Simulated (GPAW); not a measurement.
**How little is enough? Convergence of the optics of C**

Aim: the local-field cutoff that the static response and the spectrum of C need.

Calculated with GPAW 26.7.0; DFT, PBE, plane-wave PAW (GPAW data sets), scalar-relativistic, RPA, optical limit.

## 1. Starting point

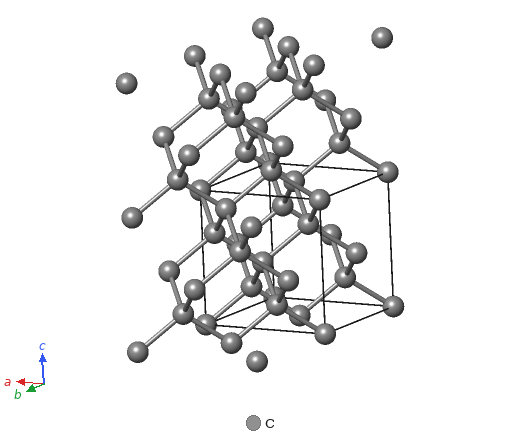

The cell as given, from a free direction (carbon grey). 1×2×2 cells are drawn. This picture shows the conventional cell, with its axes. Bonds to atoms that aren't drawn are left out. Some periodic images of atoms are drawn too.

Structure file:

```
C
1.0
     0.00000    1.78337    1.78337
     1.78337    0.00000    1.78337
     1.78337    1.78337    0.00000
C
2
Direct
  0.75000 0.75000 0.75000
  0.50000 0.50000 0.50000
```

## 2. Spectrum

Transitions between filled and empty bands, summed over the zone, give the optical response, so mesh, band count and broadening shape it.

The size of the dielectric matrix is changed.

The input, df.py:

```python
from gpaw.response.df import DielectricFunction

df = DielectricFunction('full.gpw', frequencies={'type': 'nonlinear', 'domega0': 0.03, 'omega2': 8},
                        ecut=20,
                        eta=0.12,
                        nbands=14,
                        txt='df.txt')
for direction in ['x']:
    df.get_dielectric_function(xc='RPA', direction=direction, filename=f'df_{direction}.csv')
```

On the command line:

```console
> OMP_NUM_THREADS=1 python df.py
```

Log:

```text
Using integrator: PointIntegrator
NonLinearFrequencyDescriptor(from 0.000 to 65.392 eV, 498 points)
Nonperiodic BCs:  [False False False]
Using integrator: PointIntegrator
NonLinearFrequencyDescriptor(from 0.000 to 65.392 eV, 498 points)
Nonperiodic BCs:  [False False False]

Calculating chi0 body with:
    Ground state adapter containing:
    Number of spins: 1
    Number of kpoints: 8000
    Number of irreducible kpoints: 256
    Number of completely occupied states: 4
    Number of partially occupied states: 4

    Linear response parametrization:
    q_c: [0.0, 0.0, 0.0]
[...]
Calculating chi0 optical extensions with:
    Ground state adapter containing:
    Number of spins: 1
    Number of kpoints: 8000
    Number of irreducible kpoints: 256
    Number of completely occupied states: 4
    Number of partially occupied states: 4

    Linear response parametrization:
    Number of frequency points: 498
    Planewave cutoff: 20.0
    Number of bands: 14
    Number of planewaves: 1
    Broadening (eta): 0.12
Integrating chi0 head and wings.

Symmetries of q_c:
    Direct symmetries (Uq -> q): 24
    Indirect symmetries (TUq -> q): 24
In total 48 allowed symmetries.

256 groups of equivalent kpoints. 96.8% reduction.

Integral kind: spectral function wings
```

It took 4.3 s on 1 thread of Arm Neoverse V1, shared host; peak memory 0.16 GiB.

The Im ε, E ∥ x has structure finer than the step of the table below, so its rows give means over 1 eV, whole bins alone (the curve runs from 0 to 14.0 eV). Peaks (eV: height): 11.6: 24.1, 12.9: 10.8.

Values under the direct gap are tails of Lorentzian lines. Im ε, E ∥ x against photon energy; means over each step:

```tsv
photon energy (eV)	Im ε, E ∥ x
1	0.0112
2	0.0243
3	0.0425
4	0.0748
5	0.192
6	1.71
7	3.10
8	4.04
9	5.36
10	8.02
11	18.4
12	11.8
13	8.57
```

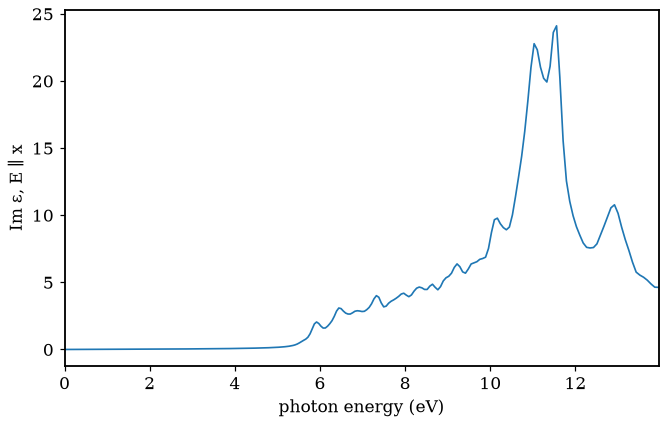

Im ε, E ∥ x, plotted against photon energy.

## 3. Local-field cutoff

This series holds local fields. The dielectric matrix grows with this cutoff, and its cost grows faster.

df.py: that of step 2 with these lines changed.

```diff
@@ -3,3 +3,3 @@
 df = DielectricFunction('full.gpw', frequencies={'type': 'nonlinear', 'domega0': 0.03, 'omega2': 8},
-                        ecut=20,
+                        ecut=35,
                         eta=0.12,
```

The other runs of the series differ from it in this setting alone.

```tsv
local-field cutoff	electronic dielectric constant ε∞, mean over x, y and z (by symmetry where fewer were run)	against the last (%)	main peak (eV)	curve against the last (%)	time	memory (GiB)
20 eV	5.928	+7.69	11.53	17.5	4.3 s	0.16
35 eV	5.928	+7.69	11.53	17.5	4.3 s	0.16
50 eV	5.779	+5.00	11.54	12.6	4.5 s	0.17
90 eV	5.779	+5.00	11.54	12.6	4.4 s	0.17
110 eV	5.696	+3.48	11.55	8.5	4.6 s	0.18
140 eV	5.577	+1.32	11.56	3.2	5 s	0.22
180 eV	5.516	+0.21	11.57	0.5	5.3 s	0.24
230 eV	5.504	+0.00	11.57	0.0	6.6 s	0.35
```

The curve's departure is the area between Im ε of a run and of the last, over the area under the last, as far as both reach. Times are for 1 thread of Arm Neoverse V1, shared host.

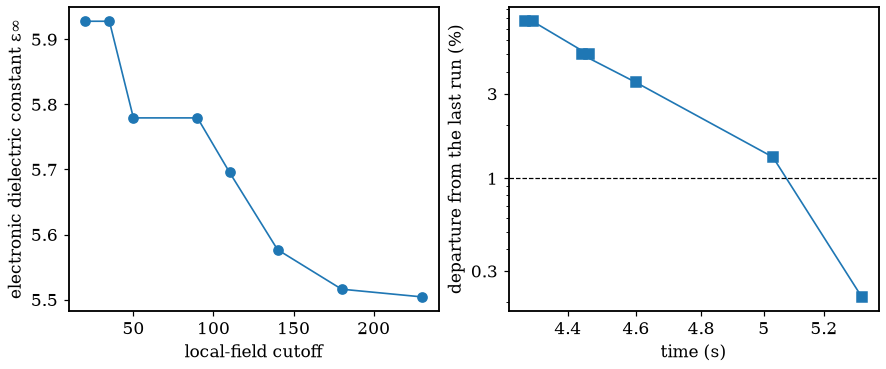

The result against the local-field cutoff, and its departure from the last run against time; the dashed line marks 1 %.

The Im ε has structure finer than the step of the table below, so its rows give means over 0.5 eV, whole bins alone (the curve runs from 0 to 14.0 eV). Peaks (eV: height): 20 eV 11.56: 24.1, 12.92: 10.8; 110 eV 11.56: 24.0, 12.92: 10.8; 230 eV 11.56: 23.4, 12.92: 10.8.

The runs together. Im ε against photon energy; means over each step:

```tsv
photon energy (eV)	20 eV	110 eV	230 eV
0.5	0.00545	0.00507	0.00471
1.0	0.0111	0.0103	0.00961
1.5	0.0172	0.0160	0.0149
2.0	0.0241	0.0224	0.0208
2.5	0.0322	0.0299	0.0277
3.0	0.0421	0.0391	0.0362
3.5	0.0551	0.0511	0.0472
4.0	0.0734	0.0681	0.0627
4.5	0.103	0.0955	0.0878
5.0	0.167	0.155	0.142
5.5	0.522	0.485	0.444
6.0	1.73	1.61	1.47
6.5	2.71	2.50	2.27
7.0	2.97	2.74	2.48
7.5	3.57	3.28	2.94
8.0	4.07	3.71	3.32
8.5	4.61	4.18	3.73
9.0	5.43	4.87	4.32
9.5	6.19	5.52	4.87
10.0	8.23	7.20	6.30
10.5	10.7	9.14	7.91
11.0	20.0	17.5	15.5
11.5	20.6	20.1	19.4
12.0	9.82	10.2	10.6
12.5	8.23	8.02	7.93
13.0	9.57	9.72	9.93
13.5	5.79	6.00	6.32
```

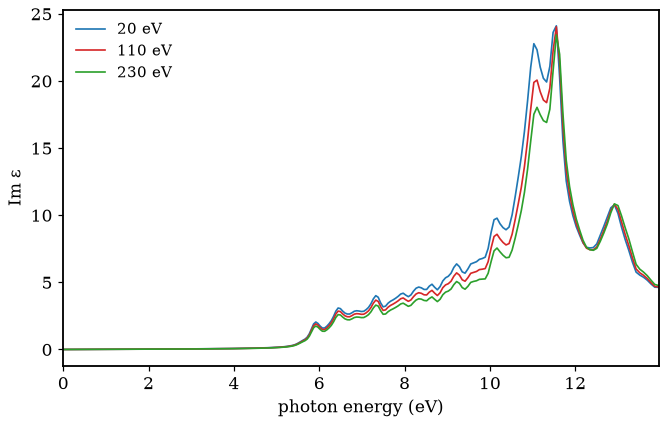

Im ε against photon energy.

From 180 eV on, the result stays within 1 % of the last run, at 81 % of its time. The whole curve is within 5 % from 140 eV on. The first 2 runs hold no local fields at all, since the cutoff lies under the shortest reciprocal vector.

## 4. What came out

```yaml
local_field_cutoff: 180 eV (5.516, 5.3 s)
```

In words: Settings that hold the static response within 1 %: local-field cutoff: 180 eV. The cheapest run is off by 7.7 %. For the whole curve within 5 %: local-field cutoff: 140 eV. The other settings weren't varied here. Convergence concerns the numerics only. Excitons and phonon-assisted transitions are missing; PBE gaps are as a rule too small, which pulls the onset down and ε∞ up. The sum runs over mesh points, so small or evenly spaced maxima can still be ripples of the mesh. The local-field cutoff is low, so local fields may not be converged.

[Machine, clock and banner lines and Python warnings are left out of the logs.]

[Logs are printed without paths, hosts, clocks, repeated set-up lines and the standing remarks that a program may print on its own settings, such as how far it seeks lower states.]

[Hosts, paths, dates, database ids (printed as entryN), source tags and the programs' standing remarks are cut or masked in the printed files.]
